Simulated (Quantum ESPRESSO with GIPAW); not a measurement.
# ³¹P powder pattern of SiP₂O₇ at rest

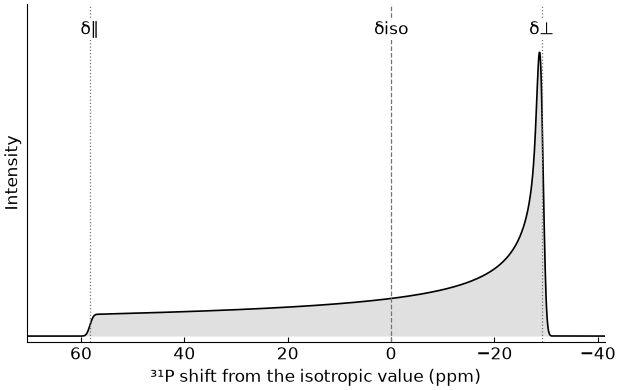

SiP₂O₇, hexagonal, space group P6₃/m (No. 176). The magnetic shielding tensors come from a GIPAW calculation (PBEsol, Quantum ESPRESSO), after the atoms had been relaxed in the given cell. The plot shows what the P site would give in a powder that doesn't spin, from the shielding tensor alone; couplings to other nuclei are left out, and 1.2 ppm of broadening is added. No reference line is used, so all values count from the isotropic shift.

Each P atom has four O at 1.52 to 1.57 Å, one of them bridging. Two of the three principal shifts coincide, so the pattern has one high edge at δ⊥ = −29.1 ppm, where the field lies across the unique axis, and runs out at δ∥ = 58.3 ppm, where it lies along it. Far more crystallites have the axis across the field than along it, which is why the edge at δ⊥ is the high one. The span is 87.4 ppm. Fast spinning at the magic angle would gather all this into one line at zero, the mean of the three. Whether SiP₂O₇ takes this structure at room conditions isn't tested here.

Wall times in the study that this comes from, which may hold more runs than are used here (PBEsol, SiP2O7, 20 atoms, k-mesh 4×4×2, cutoff 55 Ry), all on 4 MPI ranks of Arm Neoverse N1, shared host:

| program | run | wall time |
| --- | --- | --- |
| Quantum ESPRESSO's pw.x | SCF | 8.2 min |
| Quantum ESPRESSO's gipaw.x | NMR shieldings | 37 min |

Each time is that of one step. Some steps read the files of earlier runs, which need not all be listed here.

[This study's Quantum ESPRESSO runs used a patched development version (8.0dev).]
